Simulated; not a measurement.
# HgPd(001) (P4/mmm bulk, 5 atomic planes (those closer than 0.6 Å count as one), 8 Å, Hg-terminated, slab composition Hg3Pd2): simulated STM

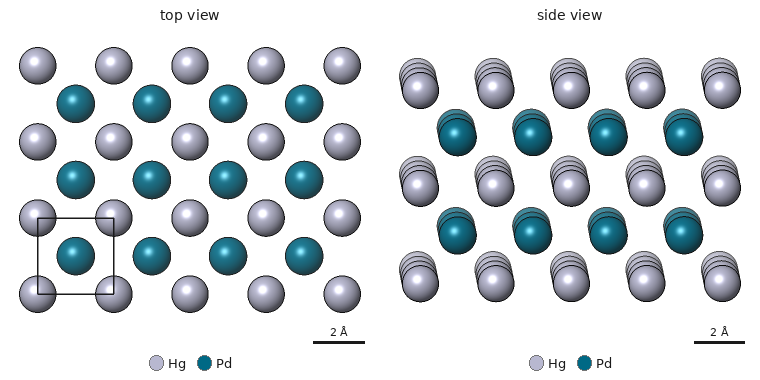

The relaxed structure from above and from the side.

Computed with DFT PBE, scalar-relativistic, plane waves, PAW. Cutoff 420 eV, 19 × 19 k-points, Gaussian smearing 0.1 eV, dipole correction. The slab is a cut without reconstruction beyond its cell, at the source's lattice constants, with its lower half held fixed and the rest relaxed. Relaxation changes the spacing of inner planes by up to 8 %, all the same way; the held half keeps the source's spacing. No spin polarisation. Spin–orbit coupling is left out; with Hg it can shift levels and gaps. The run couldn't confirm all of its levels under its output density. The run warns that the functional's potential is rough in the thin density of the vacuum, where the tip is; weak contrasts and barriers may feel it.

The STM signal is simulated in the Tersoff–Hamann approximation. Bias windows are sharp sums over the levels of the k mesh.

```cif
data_structure
_symmetry_space_group_name_H-M 'P 1'
_symmetry_Int_Tables_number 1
_cell_length_a 3.0300
_cell_length_b 3.0300
_cell_length_c 27.3840
_cell_angle_alpha 90.000
_cell_angle_beta 90.000
_cell_angle_gamma 90.000
_cell_volume 251.40
loop_
_atom_site_label
_atom_site_type_symbol
_atom_site_fract_x
_atom_site_fract_y
_atom_site_fract_z
_atom_site_occupancy
Hg1 Hg 0.00000 0.00000 0.36518 1
Pd1 Pd 0.50000 0.50000 0.43259 1
Hg2 Hg 0.00000 0.00000 0.50523 1
Pd2 Pd 0.50000 0.50000 0.57688 1
Hg3 Hg 0.00000 0.00000 0.64891 1
```

The last single point, restarted from the relaxation's density, took 3.4 min on 1 thread of Arm Neoverse N1, with other jobs on the host, peak memory 0.77 GiB.

Part 1: One image

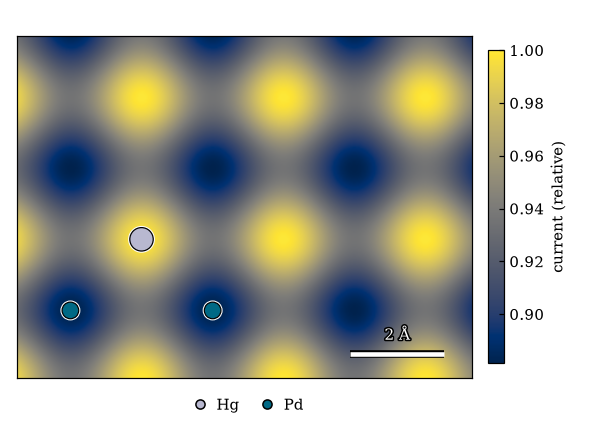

Constant-height image 4.5 Å above the topmost atom of this surface, sample bias +0.50 V. The atoms seen from above are drawn over one corner (deeper ones smaller).

> What lies under the maxima and minima of this image?

The brightest spots lie over the top Hg atoms; the darkest points are over the sites above the Pd atoms 2.0 Å below the top plane. The brightest point carries 1.1 times the current of the darkest. So weak a contrast (1.13 times) depends on the k-mesh and on the tip.

Part 2: Approach curves

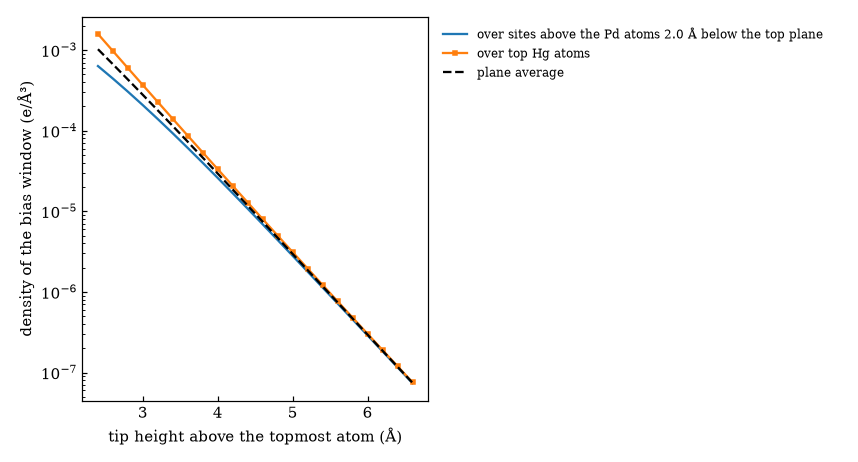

Approach curves over this surface at a sample bias of −1.00 V.

> Estimate the decay constant and the apparent barrier, and compare with the vacuum level, which the run puts 4.15 eV above zero bias.

Near 4 Å the plane average falls as exp(−2.28 z/Å), a factor of 9.8 per ångström, which gives an apparent barrier of 4.9 eV (0.952 eV Å² times the slope squared). The apparent barrier is above 4.15 eV. At 4 Å the 0.25 eV of states nearest the highest filled state carry 40 % of the density.

Part 3: States by depth

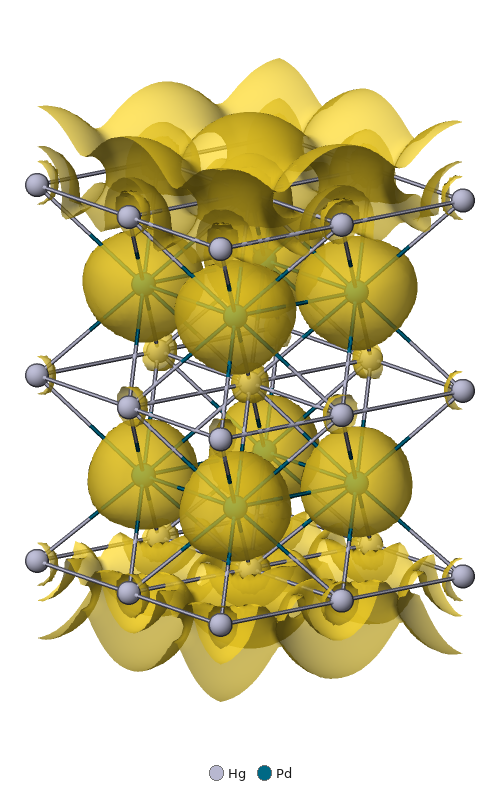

Density of all states between +0.25 and +0.50 eV (zero: the Fermi level) of this surface: yellow isosurface at 4.8 × 10⁻³ e/Å³, seen from the side, tilted.

The picture shows the smooth PAW orbitals' density alone, which lacks about 21 % of these states' charge, near the nuclei; the shares below count all of it.

> How is this energy window spread over the atomic planes?

The window holds 0.6 states per cell. Shares by plane (space cut midway between planes), top to bottom: Hg 21 %, Pd 28 %, Hg 10 %, Pd 23 %, Hg 18 %; the outer planes' shares include the vacuum, and density in a gap between layers is shared out between the planes on either side.
